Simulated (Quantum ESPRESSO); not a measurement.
# Lattice vibrations of K along high-symmetry lines

K in the cubic space group Im3̄m, a = 5.045 Å. The phonons were computed with LDA in Quantum ESPRESSO from force constants that density-functional perturbation theory gave on 4 × 4 × 4 wavevectors, at the computed lattice constants. The density of states beside it is slightly smoothed.

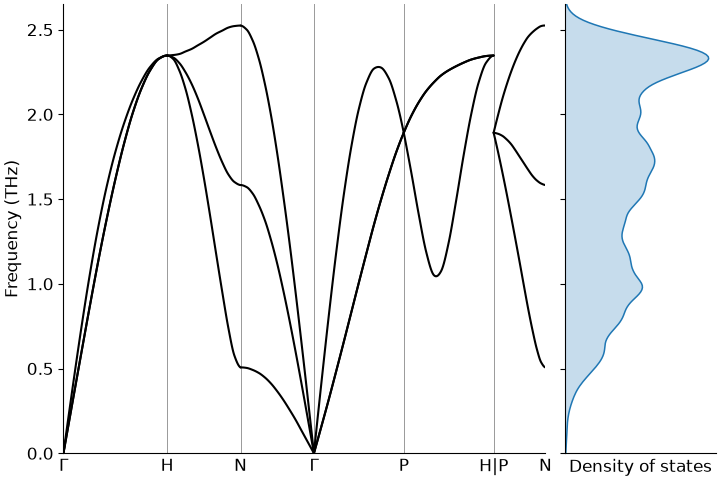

One atom in the primitive cell leaves just the three acoustic branches. The slopes of the acoustic branches next to Γ give speeds of sound towards H of 1.7 km/s for the two transverse waves and 2.2 km/s for the longitudinal one. At 300 K the thermal energy kT corresponds to 6.25 THz; the harmonic heat capacity then reaches 99 % of the classical 3R per mole of atoms.

| point | frequencies (THz) |
| --- | --- |
| Γ | 0.00 (3×) |
| H | 2.35 (3×) |
| N | 0.51, 1.58, 2.52 |
| P | 1.89 (3×) |

Wall times in the study that this comes from, which may hold more runs than are used here (LDA, K, 1 atom, k-mesh 12×12×12, cutoff 79 Ry), on shared hosts:

| program | run | q-mesh | hardware | wall time |
| --- | --- | --- | --- | --- |
| Quantum ESPRESSO's pw.x | SCF | – | 4 MPI ranks of Arm Neoverse V2 | 12 s |
| Quantum ESPRESSO's ph.x | phonons by linear response | 4×4×4 | 4 MPI ranks of Arm Neoverse V2 | 49 min |
| Quantum ESPRESSO's matdyn.x | phonon dispersion | 4×4×4 | 1 thread of Arm Neoverse V2 | 0.45 s |

Each time is that of one step. Some steps read the files of earlier runs, which need not all be listed here.

[This study's Quantum ESPRESSO runs used version 7.5.]
